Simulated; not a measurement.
# BH₄+ (triplet): one geometry, many settings at distance B1–H5 = 1.772 Å

Aim: run BH₄+ (triplet) at one geometry under a spread of methods and options, and see what each costs and gives.

Program: an electronic-structure code, Gaussian basis. Level of theory: the settings change from run to run. These are calculated values, not measurements.

17 further runs of the same task are left out: 12 that didn't finish, 5 set aside as unsound or not needed.

## 1. What is computed

The geometry derives from a PBE0/def2-TZVP stationary point (not a proven minimum). One bond is set to the value named and the two fragments are kept rigid.

5 atoms, charge 1, spin multiplicity 3.

Atoms are counted from 1 here; the program's logs count them from 0.

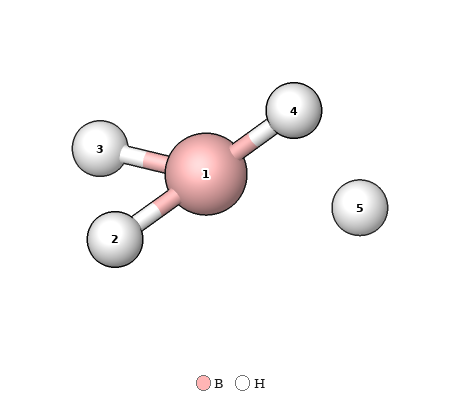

The geometry (boron pink, hydrogen white); atoms are numbered from 1 in the order of the file.

## 2. HF/cc-pVDZ

The input, in.yaml:

```yaml
crystal:
  periodic: [false, false, false]
  atoms:
    - {symbol: B, position_ang: [-0.013536, 0.013580, 0.029327]}
    - {symbol: H, position_ang: [0.458939, 0.499875, 1.086631]}
    - {symbol: H, position_ang: [-0.499326, -0.457304, 1.087572]}
    - {symbol: H, position_ang: [-0.485449, 0.484982, -1.034950]}
    - {symbol: H, position_ang: [0.671023, -0.673213, -1.453804]}
basis:
  gaussian: {orbitals: cc-pVDZ, fitting: {mean_field: def2-universal-jkfit}}
total_charge: 1
magnetization: {spin_polarized: false, initial_magnetization: 2}
hamiltonian: {xc: hf}
scf: {lower_state_search: off}
output: {forces: true, orbitals: {seedname: orbitals}}
```

On the command line:

```sh
> dft run in.yaml --threads 1 --pin off --events-out ev --progress --plain --max-ram 2393MiB
```

What it wrote:

```text
Functional definition: HF
  name "HF"
  cite "Fock, Z. Phys. 61, 126 (1930) doi:10.1007/BF01340294"
  parent pbe
  exchange = exact_x
  correlation = 0
these checks for a lower state are left out or cut short: stability, starts, cluster_reference, orbital_swaps, neighbouring_geometries, increment
147 factors; integrals over basis functions are off by at most 5.0e-1 eV
mean field evaluation 1: about -719.1659 eV, gradient 1.1e1 eV
mean field evaluation 2: about -719.8873 eV, gradient 3.0e0 eV
mean field evaluation 4: about -720.0321 eV, gradient 8.0e-1 eV
mean field evaluation 8: about -720.0636 eV, gradient 3.6e-6 eV
mean field -720.06361041 eV, -26.4618496060 hartree, gradient 3.6e-6 eV, S^2 2.000000; 0 other end points of the search recorded, 0 dependent functions left out
the calculation of the forces begins
reference -720.06361041 eV, -26.4618496060 hartree; 5, 3 occupied and 29, 31 virtual orbitals, 147 factors
Total energy: -720.06361041 eV, -26.4618496060 hartree
Atom 0 at    -0.013536     0.013580     0.029327 Å, force    -1.089249     1.087517    -3.017189 eV/Å
Atom 1 at     0.458939     0.499875     1.086631 Å, force     0.475518    -0.134048     0.119061 eV/Å
Atom 2 at    -0.499326    -0.457304     1.087572 Å, force     0.133626    -0.475552     0.119396 eV/Å
Atom 3 at    -0.485449     0.484982    -1.034950 Å, force     0.387434    -0.386338     1.561698 eV/Å
Atom 4 at     0.671023    -0.673213    -1.453804 Å, force     0.092670    -0.091579     1.217033 eV/Å
Dipole moment:     0.112210    -0.112246     0.092400 e Å
Checks for a lower state left out: stability, starts, cluster_reference, orbital_swaps, neighbouring_geometries, increment
```

It took 0.09 s on 1 thread of Arm Neoverse V1, shared host.

## 3. NEVPT2(6,6)/6-31G*

in.yaml: that of step 2 with these lines changed.

```diff
@@ -9,7 +9,7 @@
 basis:
-  gaussian: {orbitals: cc-pVDZ, fitting: {mean_field: def2-universal-jkfit}}
+  gaussian: {orbitals: "6-31G*"}
 total_charge: 1
 magnetization: {spin_polarized: false, initial_magnetization: 2}
-hamiltonian: {xc: hf}
-scf: {lower_state_search: off}
-output: {forces: true, orbitals: {seedname: orbitals}}
+correlation: {method: sc_nevpt2, electrons: valence, active_space: {window: {electrons: 6, orbitals: 6}, states: [{multiplicity: 3, weights: [0.5, 0.5, 0.5]}]}}
+scf: {lower_state_search: full}
+output: {forces: true}
```

Launched as before.

What it wrote:

```text
Functional definition: HF
  name "HF"
  cite "Fock, Z. Phys. 61, 126 (1930) doi:10.1007/BF01340294"
  parent pbe
  exchange = exact_x
  correlation = 0
445 factors; integrals over basis functions are off by at most 2.0e-7 eV
mean field evaluation 1: about -718.9598 eV, gradient 1.0e1 eV
mean field evaluation 2: about -718.9625 eV, gradient 1.0e1 eV
mean field evaluation 4: about -719.6694 eV, gradient 1.2e0 eV
mean field evaluation 8: about -719.7312 eV, gradient 3.9e-3 eV
mean field evaluation 16: about -700.5025 eV, gradient 4.4e1 eV
mean field evaluation 32: about -718.6243 eV, gradient 1.4e1 eV
mean field evaluation 64: about -719.7312 eV, gradient 1.6e-3 eV
mean field -719.73124791 eV, -26.4496355094 hartree, gradient 2.3e-6 eV, S^2 2.000000; 4 other end points of the search recorded, 0 dependent functions left out
reference -719.73124791 eV, -26.4496355094 hartree; 5, 3 occupied and 18, 20 virtual orbitals, 445 factors
state -720.23023928 eV, -26.4679731041 hartree
state -715.88880624 eV, -26.3084283825 hartree
state -715.78610625 eV, -26.3046542273 hartree
state -720.23023928 eV, -26.4679731041 hartree; corrected -721.81524305 eV, -26.5262209181 hartree
state -715.88880624 eV, -26.3084283825 hartree; corrected -717.32528295 eV, -26.3612179278 hartree
state -715.78610625 eV, -26.3046542273 hartree; corrected -717.25594232 eV, -26.3586697066 hartree
the calculation of the forces begins
WARN: the results are in doubt because the forces break the atoms' symmetry
Total energy: -718.79882277 eV, -26.4153695175 hartree
Atom 0 at    -0.013536     0.013580     0.029327 Å, force     0.602392    -0.782223     0.964877 eV/Å
Atom 1 at     0.458939     0.499875     1.086631 Å, force     1.150445     1.311329    -0.556920 eV/Å
Atom 2 at    -0.499326    -0.457304     1.087572 Å, force    -1.248503    -1.006893    -0.804531 eV/Å
Atom 3 at    -0.485449     0.484982    -1.034950 Å, force    -0.994699     0.946074     0.149310 eV/Å
Atom 4 at     0.671023    -0.673213    -1.453804 Å, force     0.490365    -0.468287     0.247263 eV/Å
Dipole moment:    -0.052920     0.037749    -0.039160 e Å
In doubt: the forces break the atoms' symmetry
```

It took 1.4 s on 1 thread of Arm Neoverse V1, shared host.

From the report: 400 determinants; active occupations (of the averaged states) 1.97, 1.50, 1.29, 0.99, 0.23, 0.03. The program marks this result as in doubt; its last lines say why.

## 4. CASCI(2,7)/def2-mTZVP

The input, in.yaml:

```yaml
crystal:
  periodic: [false, false, false]
  atoms:
    - {symbol: B, position_ang: [-0.013536, 0.013580, 0.029327]}
    - {symbol: H, position_ang: [0.458939, 0.499875, 1.086631]}
    - {symbol: H, position_ang: [-0.499326, -0.457304, 1.087572]}
    - {symbol: H, position_ang: [-0.485449, 0.484982, -1.034950]}
    - {symbol: H, position_ang: [0.671023, -0.673213, -1.453804]}
basis:
  gaussian: {orbitals: def2-mTZVP}
total_charge: 1
magnetization: {spin_polarized: false, initial_magnetization: 2}
correlation: {active_space: {window: {electrons: 2, orbitals: 7}, fixed_orbitals: true, states: [{multiplicity: 3, weights: [1, 0.5]}]}}
```

Same command.

What it wrote:

```text
Functional definition: HF
  name "HF"
  cite "Fock, Z. Phys. 61, 126 (1930) doi:10.1007/BF01340294"
  parent pbe
  exchange = exact_x
  correlation = 0
561 factors; integrals over basis functions are off by at most 2.1e-7 eV
mean field evaluation 1: about -718.8821 eV, gradient 1.2e1 eV
mean field evaluation 2: about -718.8868 eV, gradient 1.2e1 eV
mean field evaluation 4: about -719.8326 eV, gradient 1.4e0 eV
mean field evaluation 8: about -719.9150 eV, gradient 5.8e-3 eV
mean field -719.91495072 eV, -26.4563864632 hartree, gradient 2.7e-6 eV, S^2 2.000000; 0 other end points of the search recorded, 0 dependent functions left out
reference -719.91495072 eV, -26.4563864632 hartree; 5, 3 occupied and 26, 28 virtual orbitals, 561 factors
state -719.91779225 eV, -26.4564908873 hartree
state -713.02954238 eV, -26.2033523737 hartree
Total energy: -717.62170896 eV, -26.3721113828 hartree
```

Run time: 0.18 s. Hardware: 1 thread of Arm Neoverse V1, shared host.

From the report: 20 determinants; active occupations (of the averaged states) 1.00, 0.67, 0.33, 0.00, 0.00, 0.00, 0.00.

## 5. CCSDT(Q) on UHF/def2-mTZVP

in.yaml: that of step 4 with these lines changed.

```diff
@@ -11,3 +11,4 @@
 total_charge: 1
-magnetization: {spin_polarized: false, initial_magnetization: 2}
-correlation: {active_space: {window: {electrons: 2, orbitals: 7}, fixed_orbitals: true, states: [{multiplicity: 3, weights: [1, 0.5]}]}}
+magnetization: {spin_polarized: true, initial_magnetization: 2}
+correlation: {method: ccsdt_q, electrons: outside_noble_gas}
+accuracy: high
```

Launched as before.

What it wrote:

```text
Functional definition: HF
  name "HF"
  cite "Fock, Z. Phys. 61, 126 (1930) doi:10.1007/BF01340294"
  parent pbe
  exchange = exact_x
  correlation = 0
646 factors; integrals over basis functions are off by at most 6.1e-9 eV
mean field evaluation 1: about -719.0219 eV, gradient 9.4e0 eV
mean field evaluation 2: about -719.0265 eV, gradient 9.4e0 eV
mean field evaluation 4: about -719.9491 eV, gradient 1.5e0 eV
mean field evaluation 8: about -720.0451 eV, gradient 4.4e-3 eV
mean field evaluation 16: about -719.9457 eV, gradient 1.5e0 eV
mean field -720.04505463 eV, -26.4611676936 hartree, gradient 1.1e-8 eV, S^2 2.016920; 0 other end points of the search recorded, 0 dependent functions left out
1 core orbitals not correlated: weight in the atoms' cores, before any rotation towards them, 1.000 or more for the frozen orbitals, at most 0.000 for the correlated occupied ones
reference -720.04505463 eV, -26.4611676936 hartree; 4, 2 occupied and 26, 28 virtual orbitals, 646 factors
second order -1.80116888 eV of doubles, -0.00000000 eV of singles
cycle   1  -2.16318093 eV  change   -3.6e-1 eV  update   5.5e-2
cycle   2  -2.40492299 eV  change   -2.4e-1 eV  update   2.8e-2
cycle   3  -2.44539236 eV  change   -4.0e-2 eV  update   1.4e-2
cycle   4  -2.46292866 eV  change   -1.8e-2 eV  update   8.4e-3
cycle   5  -2.46530427 eV  change   -2.4e-3 eV  update   3.3e-3
cycle   6  -2.46584218 eV  change   -5.4e-4 eV  update   1.1e-3
cycle   7  -2.46653317 eV  change   -6.9e-4 eV  update   3.9e-4
cycle   8  -2.46635104 eV  change    1.8e-4 eV  update   1.6e-4
cycle   9  -2.46629688 eV  change    5.4e-5 eV  update   6.0e-5
cycle  10  -2.46633390 eV  change   -3.7e-5 eV  update   2.1e-5
cycle  11  -2.46632645 eV  change    7.4e-6 eV  update   8.5e-6
cycle  12  -2.46632585 eV  change    5.9e-7 eV  update   4.3e-6
cycle  13  -2.46632328 eV  change    2.6e-6 eV  update   1.7e-6
cycle  14  -2.46632506 eV  change   -1.8e-6 eV  update   6.8e-7
cycle  15  -2.46632555 eV  change   -4.9e-7 eV  update   2.5e-7
cycle  16  -2.46632555 eV  change   8.8e-10 eV  update   1.1e-7
cycle  17  -2.46632546 eV  change    8.9e-8 eV  update   5.9e-8
cycle  18  -2.46632543 eV  change    3.6e-8 eV  update   3.2e-8
cycle  19  -2.46632540 eV  change    2.2e-8 eV  update   2.1e-8
cycle  20  -2.46632542 eV  change   -1.2e-8 eV  update   1.9e-8
cycle  21  -2.46632541 eV  change    6.3e-9 eV  update   9.8e-9
cycle  22  -2.46632541 eV  change    3.4e-9 eV  update   4.9e-9
cycle  23  -2.46632540 eV  change    2.5e-9 eV  update   2.2e-9
cycle  24  -2.46632540 eV  change    1.3e-9 eV  update  7.8e-10
cycle  25  -2.46632540 eV  change   6.9e-10 eV  update  3.4e-10
cycle  26  -2.46632540 eV  change   1.6e-10 eV  update  1.3e-10
perturbative correction -0.00036141 eV, -0.0000132815 hartree
Total energy: -722.51174144 eV, -26.5518167619 hartree
```

Run time: 6 s. Hardware: 1 thread of Arm Neoverse V1, shared host.

From the report: ⟨S²⟩ of the determinant 2.017 (pure triplet: 2.00); correlation -2.4667 eV; T1 0.026; largest double amplitude 0.06.

(Continued in part 2 of 2.)
